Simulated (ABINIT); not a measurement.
**Optical-spectrum calculation, with input and output: In (part 1 of 2)**

- system: In (P6₃/mmc, 2 atoms in the cell)
- method: Kohn-Sham DFT of a periodic cell, LDA, PseudoDojo NC SR LDA v0.4.1 standard, no spin polarisation (ABINIT 10.8.3)

The structure derives from a Materials Project entry. Some settings of this run were made unusual or wrong on purpose.

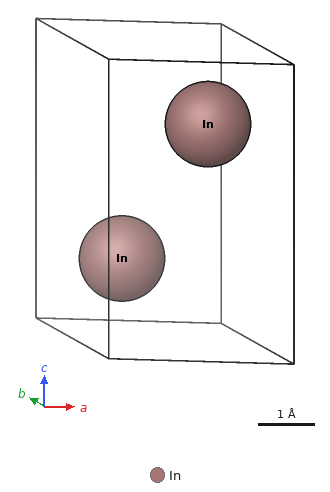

Figure 1. The structure as given in the input (spheres-only view of the cell of the calculation, seen slightly off an axis). An atom can appear more than once, as a periodic image.

### Outcome

- outcome: converged
- space group (tolerance 0.01 Å): P6₃/mmc (194)
- electrons treated: 26
- free energy: −3605.4227 eV
- Fermi energy: 6.124 eV
- pressure: −2.82 GPa
- largest force (length of the vector): under 0.001 eV/Å
- hardware: 1 thread of Arm Neoverse V1, 112 GiB of memory available, shared host

### What went wrong

Some settings of this run were drawn to be unusual or wrong (nband3 set to 69 (from 19)). It converged; results that depend on the unusual settings are not reference values. Points of doubt noted for this run: no intraband term.

### The input
```
# Datasets
ndtset 3

# Pseudopotentials
pp_dirpath "./"
pseudos "In.upf"

# Structure
acell 3*1.0
rprim
     6.3031527308     0.0000000000     0.0000000000
    -3.1515763654     5.4586903889     0.0000000000
     0.0000000000     0.0000000000    10.4107713002
ntypat 1
znucl 49
natom 2
typat 1 1
xred
            2/3            1/3            3/4
            1/3            2/3            1/4

# Plane-wave basis
ecut 35.0

# k points
ngkpt 16 16 8
nshiftk 1
shiftk 0.0 0.0 0.5
istwfk *1

# Exchange and correlation
ixc 7

# Bands and occupations
occopt 3
tsmear 0.136 eV

# SCF cycle
nstep 50

# Output
iomode 3
prteig 0
prtebands 0

# Dataset 1: ground state
nband1 17
tolvrs1 1.0e-12
prtden1 1
prtwf1 0
kptopt1 1

# Dataset 2: empty bands at fixed density
iscf2 -3
getden2 1
nband2 23
nbdbuf2 4
tolwfr2 1.0e-12
nstep2 120
prtden2 0
kptopt2 1

# Dataset 3: wave functions and velocity matrix elements in the full zone
optdriver3 8
wfk_task3 "wfk_optics_fullbz"
getwfk3 2
nband3 69
kptopt3 1
prtevk3 1
inclvkb3 2
```

### File optic.abi
```
&FILES
 ddkfile_1 = 'runo_DS3_1_EVK.nc',
 ddkfile_2 = 'runo_DS3_2_EVK.nc',
 ddkfile_3 = 'runo_DS3_3_EVK.nc',
 wfkfile = 'runo_DS3_WFK.nc'
/
&PARAMETERS
 broadening = 0.007350,
 domega = 0.002,
 maxomega = 0.8,
 scissor = 0.000000,
 tolerance = 0.002
/
&COMPUTATIONS
 num_lin_comp = 2,
 lin_comp = 11,33,
 num_nonlin_comp = 0
/
```

Launch command:
```bash
abinit run.abi > log 2>&1
optic optic.abi > optic.log 2>&1
```

### The program's output
```
.Version 10.8.3 of ABINIT
 DATASET    1 : space group P6_3/m m c (#194); Bravais hP (primitive hexag.)
================================================================================
 Values of the parameters that define the memory need for DATASET  1.
     intxc =       0    ionmov =       0      iscf =       7    lmnmax =       6
     lnmax =       6     mgfft =      60  mpssoang =       3    mqgrid =    3001
     natom =       2  nloc_mem =       1    nspden =       1   nspinor =       1
    nsppol =       1      nsym =      24    n1xccc =    2501    ntypat =       1
    occopt =       3   xclevel =       1
       mpw =        3610          nfft =       77760          nkpt =         120
================================================================================
================================================================================

 DATASET    2 : space group P6_3/m m c (#194); Bravais hP (primitive hexag.)
================================================================================
 Values of the parameters that define the memory need for DATASET  2.
     intxc =       0    ionmov =       0      iscf =      -3    lmnmax =       6
     lnmax =       6     mgfft =      60  mpssoang =       3    mqgrid =    3001
     natom =       2  nloc_mem =       1    nspden =       1   nspinor =       1
    nsppol =       1      nsym =      24    n1xccc =    2501    ntypat =       1
    occopt =       3   xclevel =       1
       mpw =        3610          nfft =       77760          nkpt =         120
================================================================================
================================================================================

 DATASET    3 : space group P6_3/m m c (#194); Bravais hP (primitive hexag.)
================================================================================
 Values of the parameters that define the memory need for DATASET  3.
     intxc =       0    ionmov =       0      iscf =       7    lmnmax =       6
     lnmax =       6     mgfft =      60  mpssoang =       3    mqgrid =    3001
     natom =       2  nloc_mem =       1    nspden =       1   nspinor =       1
    nsppol =       1      nsym =      24    n1xccc =    2501    ntypat =       1
    occopt =       3   xclevel =       1
       mpw =        3610          nfft =       77760          nkpt =         120
================================================================================
================================================================================

--------------------------------------------------------------------------------
------------- Echo of variables that govern the present computation ------------
--------------------------------------------------------------------------------
 -outvars: echo values of preprocessed input variables --------
            acell      1.0000000000E+00  1.0000000000E+00  1.0000000000E+00 Bohr
              amu      1.14820000E+02
             ecut      3.50000000E+01 Hartree
           getden1          0
           getden2          1
           getden3          0
           getwfk1          0
           getwfk2          0
           getwfk3          2
             iscf1          7
             iscf2         -3
             iscf3          7
              ixc           7
           jdtset        1    2    3
                       outvar_i_n : Printing only first  50 k-points.
         kptrlatt       16    0    0      0   16    0      0    0    8
          kptrlen      8.32861704E+01
            natom           2
            nband1         17
            nband2         23
            nband3         69
           nbdbuf1          0
           nbdbuf2          4
           nbdbuf3          0
           ndtset           3
            ngfft          36      36      60
             nkpt         120
            nstep1         50
            nstep2        120
            nstep3         50
             nsym          24
           ntypat           1
                       prtocc : prtvol=0, do not print more k-points.
                       prtocc : prtvol=0, do not print more k-points.
                       prtocc : prtvol=0, do not print more k-points.
           occopt           3
        optdriver1          0
        optdriver2          0
        optdriver3          8
           prtden1          1
           prtden2          0
           prtden3          1
        prtebands           0
           prteig           0
           prtevk1          0
           prtevk2          0
           prtevk3          1
            prtwf1          0
            prtwf2          1
            prtwf3          1
            rprim      6.3031527308E+00  0.0000000000E+00  0.0000000000E+00
                      -3.1515763654E+00  5.4586903889E+00  0.0000000000E+00
                       0.0000000000E+00  0.0000000000E+00  1.0410771300E+01
           shiftk      0.00000000E+00  0.00000000E+00  5.00000000E-01
          spgroup         194
           tolvrs1     1.00000000E-12
           tolvrs2     0.00000000E+00
           tolvrs3     0.00000000E+00
           tolwfr1     0.00000000E+00
           tolwfr2     1.00000000E-12
           tolwfr3     0.00000000E+00
           tsmear      4.99790782E-03 Hartree
            typat      1  1
         wfk_task1          0
         wfk_task2          0
         wfk_task3          7
                       outvars : Printing only first  50 k-points.
           xangst      1.6677423899E+00  9.6287151774E-01  4.1318571872E+00
                       2.8010565956E-16  1.9257430355E+00  1.3772857291E+00
            xcart      3.1515763654E+00  1.8195634630E+00  7.8080784752E+00
                       5.2932298288E-16  3.6391269259E+00  2.6026928251E+00
             xred      6.6666666667E-01  3.3333333333E-01  7.5000000000E-01
                       3.3333333333E-01  6.6666666667E-01  2.5000000000E-01
            znucl       49.00000

================================================================================

 chkinp: Checking input parameters for consistency, jdtset=   1.

 chkinp: Checking input parameters for consistency, jdtset=   2.

 chkinp: Checking input parameters for consistency, jdtset=   3.

================================================================================
== DATASET  1 ==================================================================

--- !DatasetInfo
iteration_state: {dtset: 1, }
dimensions: {natom: 2, nkpt: 120, mband: 17, nsppol: 1, nspinor: 1, nspden: 1, mpw: 3610, }
cutoff_energies: {ecut:  35.0, pawecutdg:  -1.0, }
electrons: {nelect:   2.60000000E+01, charge:   0.00000000E+00, occopt:   3.00000000E+00, tsmear:   4.99790782E-03, }
meta: {optdriver: 0, ionmov: 0, optcell: 0, iscf: 7, paral_kgb: 0, }
...

 Exchange-correlation functional for the present dataset will be:
  LDA: Perdew-Wang 92 LSD fit to Ceperley-Alder data - ixc=7
  J.P.Perdew and Y.Wang, PRB 45, 13244 (1992)

 Real(R)+Recip(G) space primitive vectors, cartesian coordinates (Bohr,Bohr^-1):
 R(1)=  6.3031527  0.0000000  0.0000000  G(1)=  0.1586508  0.0915971  0.0000000
 R(2)= -3.1515764  5.4586904  0.0000000  G(2)=  0.0000000  0.1831941  0.0000000
 R(3)=  0.0000000  0.0000000 10.4107713  G(3)=  0.0000000  0.0000000  0.0960544
 Unit cell volume ucvol=  3.5820298E+02 bohr^3
 Angles (23,13,12)=  9.00000000E+01  9.00000000E+01  1.20000000E+02 degrees

 getcut: wavevector=  0.0000  0.0000  0.0000  ngfft=  36  36  60
         ecut(hartree)=     35.000   => boxcut(ratio)=   2.14460

--- Pseudopotential description ------------------------------------------------
- pspini: atom type   1  psp file is ./In.upf
  49.00000  13.00000  180309                  znucl, zion, pspdat
12 -1012 2 -1 1894                            pspcod,pspxc,lmax,lloc,mmax
     nproj     2     2     2

   1.31261325E+03                                ecore*ucvol(ha*bohr**3)
--------------------------------------------------------------------------------

================================================================================

--- !BeginCycle
iteration_state: {dtset: 1, }
solver: {iscf: 7, nstep: 50, nline: 4, wfoptalg: 0, }
tolerances: {tolvrs: 1.00E-12, }
...

     iter   Etot(hartree)      deltaE(h)  residm     vres2
 ETOT  1  -131.86953854659    -1.319E+02 8.336E-01 1.897E+01
 ETOT  2  -132.49538903245    -6.259E-01 3.441E-02 5.343E+00
 ETOT  3  -132.49683439901    -1.445E-03 5.460E-03 3.453E-02
 ETOT  4  -132.49684188320    -7.484E-06 1.475E-03 1.485E-03
 ETOT  5  -132.49684208456    -2.014E-07 3.683E-03 4.121E-05
 ETOT  6  -132.49684209261    -8.044E-09 5.942E-04 4.666E-07
 ETOT  7  -132.49684209267    -6.014E-11 9.355E-04 1.105E-08
 ETOT  8  -132.49684209266     3.098E-12 9.281E-05 2.721E-11
 ETOT  9  -132.49684209266    -9.379E-13 1.358E-04 1.965E-12
 ETOT 10  -132.49684209266    -5.684E-13 4.201E-05 3.299E-15

 At SCF step   10       vres2   =  3.30E-15 < tolvrs=  1.00E-12 =>converged.

 Cartesian components of stress tensor (hartree/bohr^3)
  sigma(1 1)=  9.16504335E-05  sigma(3 2)=  0.00000000E+00
  sigma(2 2)=  9.16504332E-05  sigma(3 1)=  0.00000000E+00
  sigma(3 3)=  1.04483429E-04  sigma(2 1)=  0.00000000E+00
```
